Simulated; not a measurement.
# Phonon dispersion of CdF₂

CdF₂ in the cubic space group Fm3̄m, a = 5.481 Å. Frequencies computed with PBE by density-functional perturbation theory on 4 × 4 × 4 wavevectors, at the computed lattice constants. The density of states is smoothed a little.

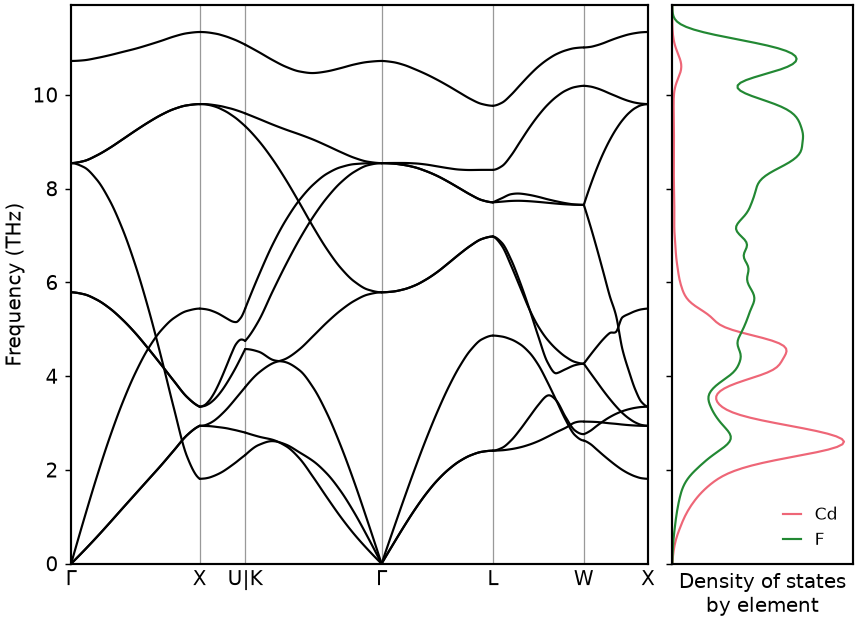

Nine branches are drawn, three for each of the three atoms of the primitive cell. In the lowest 30 % of the frequency range Cd has 72 % of the density of states, in the highest quarter F has 97 %. The slopes of the acoustic branches next to Γ give speeds of sound towards X of 1.5 km/s for the two transverse waves and 5.2 km/s for the longitudinal one. With these modes the heat capacity at 300 K is 91 % of the Dulong–Petit value. The zero-point energy comes to 38 meV per atom. The LO–TO splitting is included. It puts the highest mode at Γ, approached from X, at 10.72 THz; without it all modes there would lie at 8.54 THz or below.

The run (DFPT phonons, PBE, CdF2, 3 atoms, k-mesh 8×8×8, cutoff 420 eV, q-mesh 4×4×4) took 2.3 min on 4 threads of Arm Neoverse V1, shared host.
